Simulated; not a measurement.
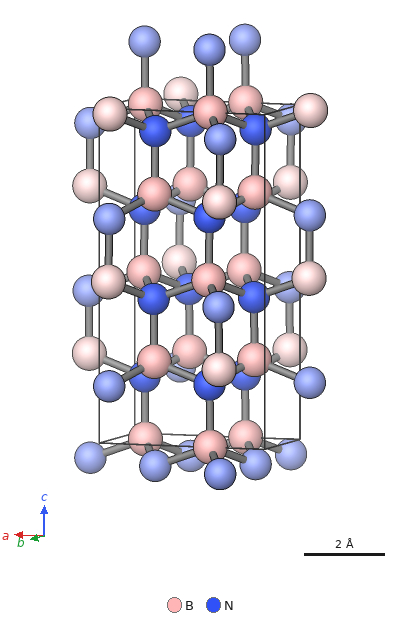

Figure 1. The input geometry (ball-and-stick view of the cell 2 times as large as that of the calculation, set on its symmetry axes, seen at an oblique angle; neighbours outside the cell are drawn fainter). An atom can appear more than once, as a periodic image. Near neighbours in the periodic cell (some may lie outside the picture): B has 4 N at 1.55 to 1.58 Å; N has 4 B at 1.55 to 1.58 Å.

**Single-point calculation, with input and output: BN**

BN (8 atoms in the cell), computed with DFT r2SCAN, scalar-relativistic, plane waves, PAW, no spin polarisation.

The structure derives from a Materials Project entry. It belongs to a series of runs on one base structure; here: mode 4 (349.8 1/cm) frozen in, largest displacement -0.060 A. Figures and captions count atoms from 1; the log counts them from 0 in places.

**Output**
```
Engine: dft, x86_64-unknown-linux-gnu
Pseudopotentials: kind: paw
Pseudopotential: B, paw, valence charge 3, recommended cutoff 500 eV (meta_gga), B.paw
Pseudopotential: N, paw, valence charge 5, recommended cutoff 500 eV (meta_gga), N.paw
Functional definition: r2SCAN
  parameter k0 = 0.174
  parameter k1 = 0.065
  parameter a1 = 4.9479
  exchange = r2scan_x(k0 = k0, k1 = k1, a1 = a1)
  correlation = r2scan_c
Crystal: 8 atoms, lattice volume = 47.166 Å³
Basis set: ecut = 500 eV, 1195 PW (Γ), exchange–correlation on 80×80×256 points (64 copies of the dense FFT grid, shifted against one another)
Bands: 24, of which v1, the nominal top of the filled ones, is band 16 counted from 1 (15 counted from 0)
Symmetry: 2 space group operations
Space group: Cc (ITA 9), of the structure as read, at distance tolerance 3.6e-5 Å
k-points: 164 of 576 (time reversal used)
Non-local potential: B, projectors of the file, l = 0: 2, l = 1: 2, l = 2: 1
Non-local potential: N, projectors of the file, l = 0: 2, l = 1: 2, l = 2: 1
PAW form: soft (Blöchl's): semilocal exchange-correlation on the pseudo side does not see the compensation charge
PAW frozen core: B, regenerated for the run's functional (the file was generated under x = pbe(κ = 0.804, μ = 0.2195149727645171), c = pbe(β = 0.06672455060314922))
PAW frozen core: N, regenerated for the run's functional (the file was generated under x = pbe(κ = 0.804, μ = 0.2195149727645171), c = pbe(β = 0.06672455060314922))
PAW one-centre angular grid: B, 302 points (default); XC on 160 Gauss nodes
PAW one-centre angular grid: N, 302 points (default); XC on 160 Gauss nodes
Initial density: superposition of atomic densities (neutral atoms: chi_scale 0, normalization atom), corrected by the library's trained network
Initial wavefunctions: pseudopotential atomic-orbital guess
Functional: x = r2scan, c = r2scan; τ floored in thin density (d = 2e-4 eV/Å³)
SCF iter   1: F=—  HF=-2175.454290 eV  |F-HF|=—  |Δ(HF+E_count)|=         —  Δρ=1.02e-2  dr2=3.22e-2  dr2_τ=1.30e0  ethr=1.77e-3  ⟨swp⟩=5.9  Hψ=20060  notcnv=0  defer=60
preconditioner: auto → none  [insulator: Δε(μ)=5.728 eV  Ē_g=18.801 eV  σ=0.050 eV  W_gap=1.00  n_scr=6 (ndim 8)  ℏωp=30.6 eV  f_vac=0.000  D(μ)=0.00/eV (n_scr^D=0)  ε∞_Penn≈3.6]
SCF iter   2: F=—  HF=-2175.832369 eV  |F-HF|=—  |Δ(HF+E_count)|=   3.78e-1  Δρ=6.46e-3  dr2=7.97e-3  dr2_τ=4.77e-4  ethr=1.01e-4  ⟨swp⟩=2.9  Hψ=9178  notcnv=0  defer=543
SCF iter   3: F=—  HF=-2175.833082 eV  |F-HF|=—  |Δ(HF+E_count)|=   7.13e-4  Δρ=4.25e-4  dr2=4.82e-5  dr2_τ=7.60e-5  ethr=2.49e-5  ⟨swp⟩=2.9  Hψ=6432  notcnv=0  defer=543
SCF iter   4: F=—  HF=-2175.833121 eV  |F-HF|=—  |Δ(HF+E_count)|=   3.91e-5  Δρ=1.16e-4  dr2=2.87e-6  dr2_τ=2.97e-7  ethr=1.51e-7  ⟨swp⟩=2.0  Hψ=5776  notcnv=0  defer=543
SCF iter   5: F=—  HF=-2175.833123 eV  |F-HF|=—  |Δ(HF+E_count)|=   1.84e-6  Δρ=5.56e-5  dr2=1.47e-6  dr2_τ=1.65e-7  ethr=8.98e-9  ⟨swp⟩=2.0  Hψ=5910  notcnv=0  defer=543
SCF iter   6: F=-2175.833123 eV  HF=-2175.833123 eV  |F-HF|=4.02e-9  |Δ(HF+E_count)|=   4.01e-7  Δρ=1.45e-5  dr2=3.22e-8  dr2_τ=3.59e-9  ethr=3.13e-10  ⟨swp⟩=12.3  Hψ=27930  notcnv=0
SCF 1 converged in 6 iterations: F = -2175.833123 eV  dr2 = 3.22e-8
  greatest PAW one-centre occupation: 0.797 electrons in one spin orbital (limit 2), on the N atom at site 7 (counted from 0), in its partial waves of l = 0
SCF converged after 6 iterations
Free energy (F): -2175.833123 eV
Harris-Foulkes:  -2175.833123 eV  (|F-HF|=4.02e-9)
Internal energy: -2175.833123 eV  (E = F + TS)
E sigma→0 (E₀):  -2175.833123 eV
Fermi energy:    14.074505 eV
--- Per-component energies (eV) ---
  E_band       = 88.533390
  E_kinetic    = 744.373657
  E_local      = -703.790837  (includes V_loc(G=0)·N_el)
  E_nonlocal   = 223.558742
  E_hartree    = 200.123773
  E_xc         = -369.404869
  E_vxc        = -511.282479  (∫ρ·V_xc dr)
  E_paw        = -837.878257  (= ΣΔE_a)
  E_vpaw       = -92.575378  (= ΣTr[D̂ρ^β])
  E_aug_tail   = 0.000078  (compensation charges beyond the density's cutoff)
  E_vtau       = 28.000495  (kinetic-family band-sum trace: ∫τ·v_τ [+ j·A + Jᵃ·Aᵃ] dr)
  E_ewald      = -1432.623382
  E_core_change = -0.192027  (= ΣΔE_core)
  E_smearing   = -0.000000  (= −TS)
  E_closure    = -0.000000  (closes the sum)
  Σ components = -2175.833123   (vs F -2175.833123, Δ=0.00e0)
--- Forces (eV/Å), atoms counted from 1 ---
  atom   1  B      0.27532917    -0.00464212     0.00221442
  atom   2  B     -0.27532917    -0.00464212     0.00221442
  atom   3  B     -0.06668610     0.00969431    -0.00483485
  atom   4  B      0.06668610     0.00969431    -0.00483485
  atom   5  N     -0.00022061    -0.01425105     0.00584579
  atom   6  N      0.00022061    -0.01425105     0.00584579
  atom   7  N     -0.37859212     0.00919748    -0.00326214
  atom   8  N      0.37859212     0.00919748    -0.00326214
  max |Σ_I F_I| component: 7.36e-5 eV/Å
--- Stress (GPa, compression-positive) ---
       -0.170018       0.000000       0.000000
        0.000000       0.083909      -0.085732
        0.000000      -0.085731       0.166226
  P = ⅓ Tr σ = 0.0267 GPa (0.267 kbar)
--- Band table (eV; the first three rows and the last of 164) ---
  k-point 0: bands = ["-10.2897", "-8.7843", "-8.7831", "-6.0513", "-0.1219", "5.2402", "5.2425", "8.9873", "8.9911", "9.9734", "9.9797", "9.9802", "9.9842", "10.9472", "11.1946", "11.2019", "20.2803", "20.3109", "20.5263", "21.3853", "21.4466", "21.4884", "21.8664", "21.9199"]
  k-point 1: bands = ["-10.1926", "-9.4287", "-7.9996", "-6.3860", "0.3869", "3.3498", "7.1846", "9.0534", "9.0570", "9.5875", "9.5896", "10.3301", "10.4076", "10.4682", "11.0939", "11.1002", "20.3926", "20.4247", "20.7841", "21.2089", "21.2792", "21.4198", "21.4710", "21.4712"]
  k-point 2: bands = ["-9.9033", "-9.9033", "-7.1456", "-7.1456", "1.6619", "1.6619", "8.9928", "8.9928", "9.1986", "9.1986", "9.3372", "9.3372", "10.7400", "10.7400", "10.8761", "10.8761", "20.6739", "20.6739", "20.8097", "20.8097", "21.2279", "21.2279", "21.4504", "21.4504"]
  k-point 163: bands = ["-6.2369", "-6.2369", "-4.6382", "-4.6382", "2.0542", "2.0542", "2.7675", "2.7675", "4.4062", "4.4062", "5.3446", "5.3446", "6.3304", "6.3304", "8.1559", "8.1559", "19.3626", "19.3626", "21.3681", "21.3681", "23.7326", "23.7326", "24.2051", "24.2051"]
```

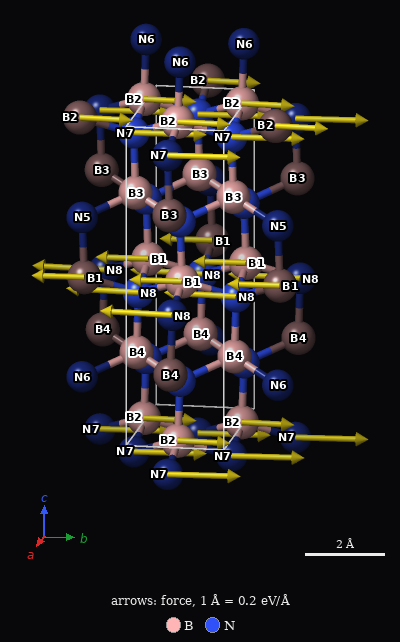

Figure 2. Forces on the atoms as yellow arrows (ball-and-stick view of the cell 2 times as large as that of the calculation, set on its symmetry axes, seen slightly off an axis; neighbours outside the cell are drawn fainter; atoms are numbered from 1 in the order of the input); the smallest are left out. The largest act on N7, N8 (0.38 eV/Å); B1, B2 (0.28 eV/Å). The geometry is not a stationary point of this energy.

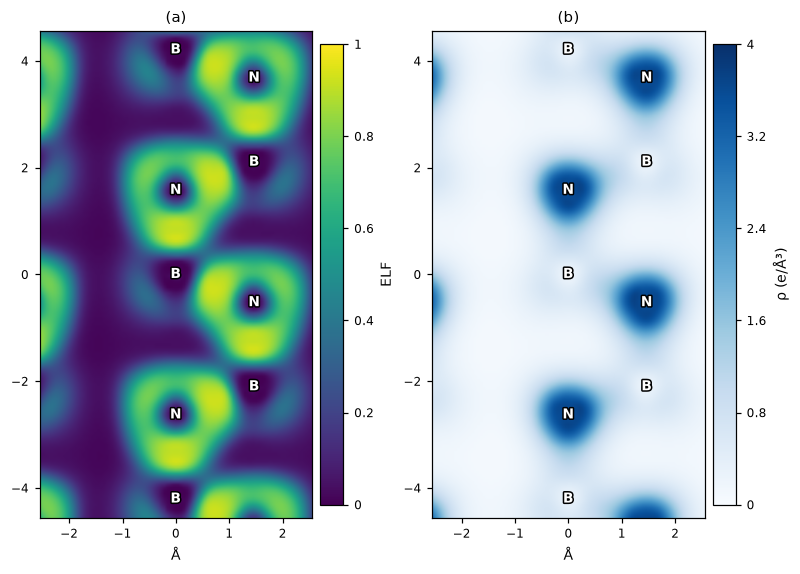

Figure 3. (a) ELF; (b) valence electron density on the (010) plane of the conventional cell. B–N (1.58 Å): the density is about 1.4 e/Å³ at the midpoint; the ELF peaks at about 0.95 between the atoms (a shared but strongly polarised pair). Away from the nuclei the density in this plane falls to 0.06 e/Å³ at its lowest. In a PAW calculation such maps are meaningful between the atoms, not at the nuclei.

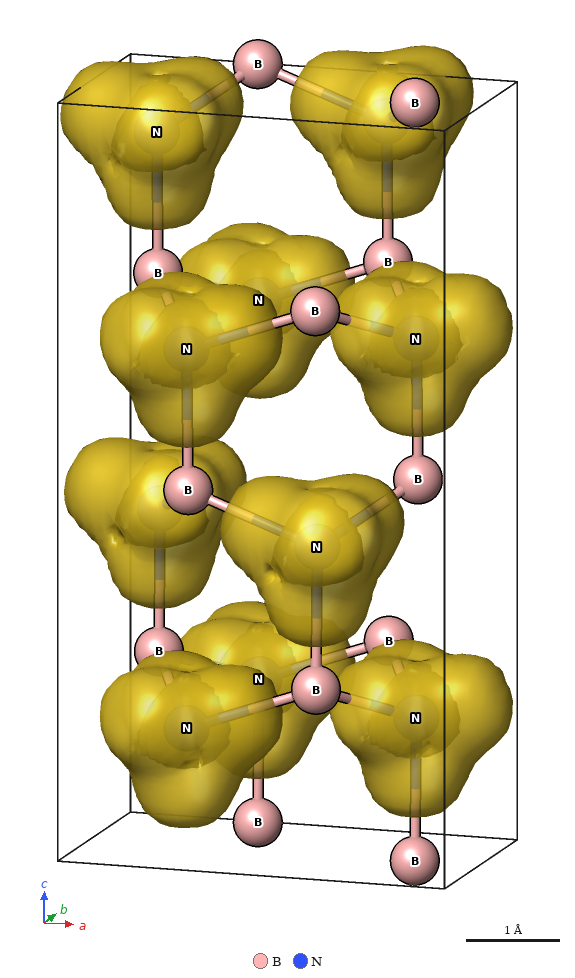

Figure 4. Isosurface of the ELF at 0.7 (yellow), seen slightly off an axis. Only the valence region is drawn (cores and ρ < 0.01 e/Å³ removed). Sticks mark near contacts. The outline is the cell set on symmetry axes. Profiles from the grid: B–N (1.55 Å): the ELF peaks at about 0.95 between the atoms, which marks a polar covalent bond.

This output came from the following input.

**Input file**
```yaml
crystal:
  lattice:
    - [2.5439665234, 0.0, 0.0]
    - [-1.2719832617, 2.2031396356, 0.0]
    - [0.0, 0.0, 8.4154898692]
  atoms:
    - { symbol: B, position: [0.6444003428, 0.3333333333, 0.4998997955] }
    - { symbol: B, position: [0.6889329905, 0.3333333333, 0.9998997955] }
    - { symbol: B, position: [0.3387418187, 0.6666666667, 0.2498997955] }
    - { symbol: B, position: [0.327924848, 0.6666666667, 0.7498997955] }
    - { symbol: "N", position: [0.6666666667, 0.3333333333, 0.3126002045] }
    - { symbol: "N", position: [0.6666666667, 0.3333333333, 0.8126002045] }
    - { symbol: "N", position: [0.3569185494, 0.6666666667, 0.0626002045] }
    - { symbol: "N", position: [0.3097481173, 0.6666666667, 0.5626002045] }
basis:
  ecutwfc: 500
kpoints:
  mp_grid: { grid: [12, 12, 4] }
hamiltonian:
  xc: r2scan
scf:
  occupations: { method: gaussian, width: 0.05 }
output:
  forces: true
  stress: true
  eigenvalues: true
  write_density: true
  write_potential: true
  elf: true
  volumetric_format: npy
```

Launch command:
```bash
dft run input.yaml --threads 2 --pin off --max-ram 5120MiB --backend cpu --events-out ev --progress --plain --runs-dir out
```

**Key numbers**

| quantity | value |
| --- | --- |
| outcome | converged |
| space group (tolerance 0.01 Å) | Cc (9) |
| electrons treated | 32 |
| free energy | −2175.8331 eV |
| Fermi energy | 14.075 eV |
| gap on the k-point mesh | 5.75 eV |
| pressure | 0.03 GPa |
| largest force (length of the vector) | 0.379 eV/Å |
| hardware | 2 threads of Intel Xeon (Granite Rapids), 32 GiB of memory available, shared host |
| wall time | 12 s (CPU time 23 s) |
| peak memory | 0.62 GiB |
